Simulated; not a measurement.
# YCo₂: magnetic order against temperature

YCo₂ (space group Fd3̄m, No. 227); a = 7.215 Å. Classical Heisenberg spins (864 of them), simulated by Monte Carlo with exchange couplings computed with LDA.

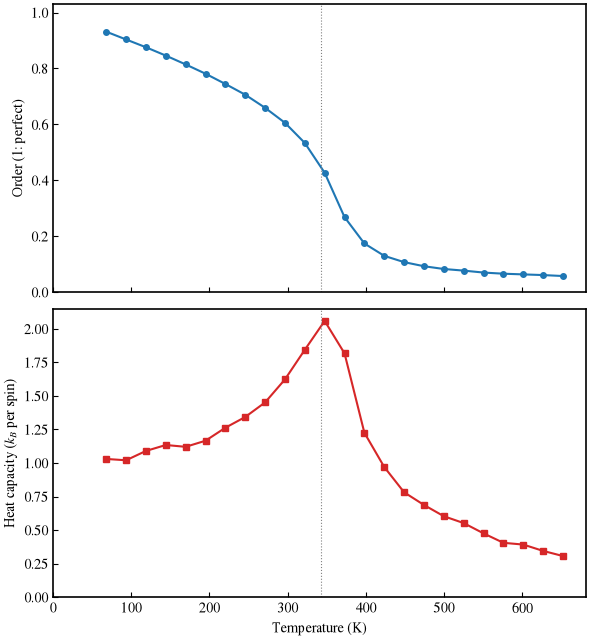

The heat capacity peaks near 343 K, where the ferromagnetic order breaks down; the grid of temperatures makes this uncertain by some 25 K. Mean-field theory with the same couplings puts the transition at 566 K, about 70 % higher, because it leaves out the fluctuations of neighbouring spins. Couplings and temperature belong to the order that was computed; the real material may order differently. Above the peak a little order remains because the simulated piece of crystal is finite, and the scatter of the points is statistical. Towards low temperature the heat capacity tends to one k_B per spin, not to zero: the spins are classical vectors.

Cost of the run (SCF, exchange couplings and bands, from a saved state, LDA, spin-polarised, YCo2, 6 atoms, k-mesh 8×8×8, cutoff 420 eV): 9.6 min of wall time on 4 threads of Arm Neoverse V1, shared host. The earlier runs whose files it reads are not counted.
